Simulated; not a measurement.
# BGeH₅N radical: Born-Oppenheimer dynamics

What does BGeH₅N radical do in its first 25 fs with a Langevin thermostat, with the temperature set to 1500 K?

Program: an electronic-structure code, Gaussian basis. Level of theory: r2SCAN/def2-SVP with rVV10 dispersion. These are calculated values, not measurements.

**1. The geometry**

The structure was relaxed beforehand with PBE0-D4 in a triple-zeta def2 set.

SMILES `B[N][GeH3]`, 8 atoms, charge 0, spin multiplicity 2.

Atoms are counted from 1 here; the program's logs count them from 0.

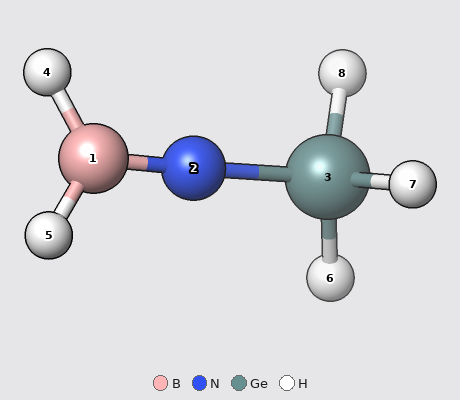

The geometry (boron pink, nitrogen blue, germanium teal, hydrogen white); atoms are numbered from 1 in the order of the file.

**2. The run**

in.yaml reads:

```yaml
crystal:
  periodic: [false, false, false]
  atoms:
    - {symbol: B, position_ang: [-0.810728, 1.044212, -1.169785]}
    - {symbol: N, position_ang: [-0.148420, 0.268045, -0.304243]}
    - {symbol: Ge, position_ang: [0.669751, -0.823435, 0.900508]}
    - {symbol: H, position_ang: [-1.752599, 0.600221, -1.782937]}
    - {symbol: H, position_ang: [-0.471420, 2.189853, -1.345883]}
    - {symbol: H, position_ang: [0.832914, -0.046450, 2.213835]}
    - {symbol: H, position_ang: [2.031733, -1.257934, 0.343395]}
    - {symbol: H, position_ang: [-0.259033, -2.031712, 1.089310]}
basis:
  gaussian: {orbitals: def2-SVP}
magnetization: {spin_polarized: true, initial_magnetization: 1}
hamiltonian: {xc: {name: r2SCAN}, dispersion: rvv10}
md: {timestep: 0.5 fs, n_steps: 50, ensemble: nvt_langevin, temperature: 1500, initial_velocities: maxwell_boltzmann, friction: 0.01, seed: 824}
```

On the command line:

```sh
dft run in.yaml --threads 4 --pin off --events-out ev --progress --plain --max-ram 10444MiB
```

Output (excerpt; [...] marks lines left out):

```text
Functional definition: r2SCAN+rVV10
  name "r2SCAN+rVV10"
  cite "Furness, Kaplan, Ning, Perdew & Sun, J. Phys. Chem. Lett. 11, 8208 (2020) doi:10.1021/acs.jpclett.0c02405"
  cite "Furness, Kaplan, Ning, Perdew & Sun, J. Phys. Chem. Lett. 11, 9248 (2020) doi:10.1021/acs.jpclett.0c03077"
  cite "Vydrov & Van Voorhis, J. Chem. Phys. 133, 244103 (2010) doi:10.1063/1.3521275"
  cite "Sabatini, Gorni & de Gironcoli, Phys. Rev. B 87, 041108(R) (2013) doi:10.1103/PhysRevB.87.041108"
  cite "Ning et al., Phys. Rev. B 106, 075422 (2022) doi:10.1103/PhysRevB.106.075422"
  parent "r2scan"
[...]
967 factors; their error is unknown
[...]
mean field -58752.46769886 eV, -2159.1133640801 hartree, gradient 3.9e-5 eV, S^2 0.760993; 0 other end points of the search recorded, 0 dependent functions left out
[...]
reference -58752.46771109 eV, -2159.1133645297 hartree; 25, 24 occupied and 60, 61 virtual orbitals, 967 factors
md step     0: t =     0.00 fs  T =  1312.5 K  F+E_penalty+E_count = -58752.46769886 eV  E_kin = 1.357230 eV  (32 SCF iters)
[...]
md step    12: t =     6.00 fs  T =  1034.7 K  F+E_penalty+E_count = -58751.86413900 eV  E_kin = 1.069950 eV  (36 SCF iters)
[...]
md step    24: t =    12.00 fs  T =  1093.7 K  F+E_penalty+E_count = -58751.69867562 eV  E_kin = 1.130977 eV  (36 SCF iters)
[...]
md step    36: t =    18.00 fs  T =  1796.7 K  F+E_penalty+E_count = -58752.12020890 eV  E_kin = 1.857886 eV  (36 SCF iters)
[...]
md step    48: t =    24.00 fs  T =  1645.9 K  F+E_penalty+E_count = -58751.84236435 eV  E_kin = 1.701944 eV  (39 SCF iters)
[...]
md step    49: t =    24.50 fs  T =  1698.9 K  F+E_penalty+E_count = -58751.86845520 eV  E_kin = 1.756812 eV  (39 SCF iters)
[...]
md step    50: t =    25.00 fs  T =  1779.6 K  F+E_penalty+E_count = -58751.89766366 eV  E_kin = 1.840245 eV  (36 SCF iters)
Total energy: -58751.89767585 eV, -2159.0924161209 hartree
Atom 0 at    -0.716494     1.031870    -1.100808 Å, force     0.692449     0.067829    -0.241899 eV/Å
Atom 1 at     0.366641     0.465110    -0.415250 Å, force    -2.402204     0.257543    -0.284574 eV/Å
Atom 2 at     0.587403    -0.853463     0.909949 Å, force     0.164285     0.288248     0.446746 eV/Å
Atom 3 at    -1.901008     1.183537    -0.635698 Å, force     1.108933    -0.289752     0.102862 eV/Å
Atom 4 at    -0.700611     1.553837    -2.274483 Å, force     0.371937    -0.658723     1.039934 eV/Å
Atom 5 at     1.039352    -0.038098     2.254241 Å, force    -0.157716    -0.832861    -1.171179 eV/Å
Atom 6 at     1.606200    -1.937840     0.345888 Å, force    -0.450030     0.721670     0.438972 eV/Å
Atom 7 at    -0.795251    -1.575442     1.242739 Å, force     0.672345     0.446047    -0.330862 eV/Å
Dipole moment:     0.020572    -0.259316     0.183458 e Å
```

Run time: 4.4 min. Hardware: 4 threads of Arm Neoverse N1, shared host.

**3. The trajectory**

Every 4 steps, with energies from the start:

```csv
time (fs),T (K),potential (meV),Ge3–H6 (Å)
0.0,1312,0.0,1.535
2.0,1083,220.6,1.640
4.0,1069,474.7,1.704
6.0,1035,603.6,1.714
8.0,965,697.8,1.674
10.0,1025,701.4,1.559
12.0,1094,769.0,1.424
14.0,1379,745.0,1.380
16.0,1672,402.2,1.484
18.0,1797,347.5,1.618
20.0,1866,462.5,1.724
22.0,1645,610.9,1.751
24.0,1646,625.3,1.696
```

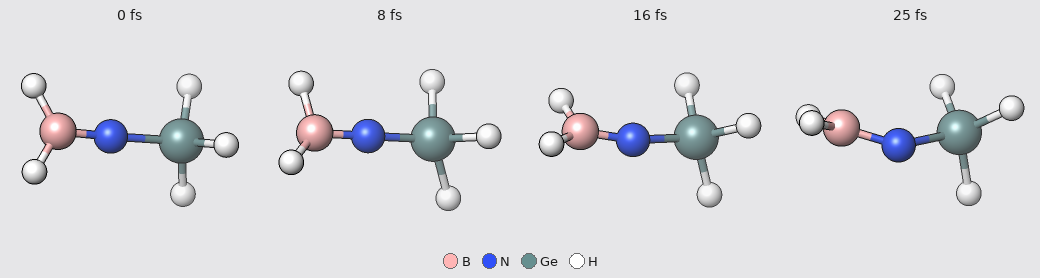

Four frames; sticks are those of the first frame.

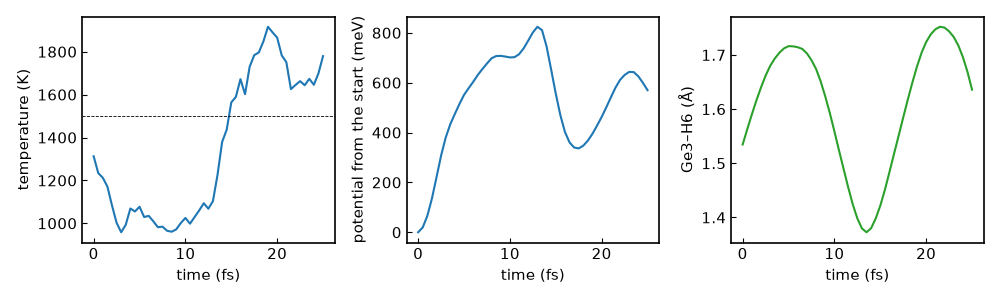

Temperature (the set value dashed), potential energy and the bond that swings most.

Positions (Å) and forces (eV/Å) at 25.0 fs:

```xyz
8

B    -0.716    1.032   -1.101    0.692    0.068   -0.242
N     0.367    0.465   -0.415   -2.402    0.258   -0.285
Ge    0.587   -0.853    0.910    0.164    0.288    0.447
H    -1.901    1.184   -0.636    1.109   -0.290    0.103
H    -0.701    1.554   -2.274    0.372   -0.659    1.040
H     1.039   -0.038    2.254   -0.158   -0.833   -1.171
H     1.606   -1.938    0.346   -0.450    0.722    0.439
H    -0.795   -1.575    1.243    0.672    0.446   -0.331
```

**4. What came out**

```
                         quantity                             value
                           length                50 steps of 0.5 fs
temperature, first and last frame                      1312, 1780 K
         temperature, second half  mean 1630 K, from 1068 to 1916 K
           swing of the potential                           824 meV
                  range of Ge3–H6                  1.373 to 1.752 Å
```

In words: The temperature starts at 1312 K and ranges from 958 to 1916 K; in so small a system it swings widely. The first value differs from the one set because the log counts other degrees of freedom than the draw of velocities did. Ge3–H6 swings most, by 0.38 Å; no bond breaks. A run of 25 fs gives no averages.
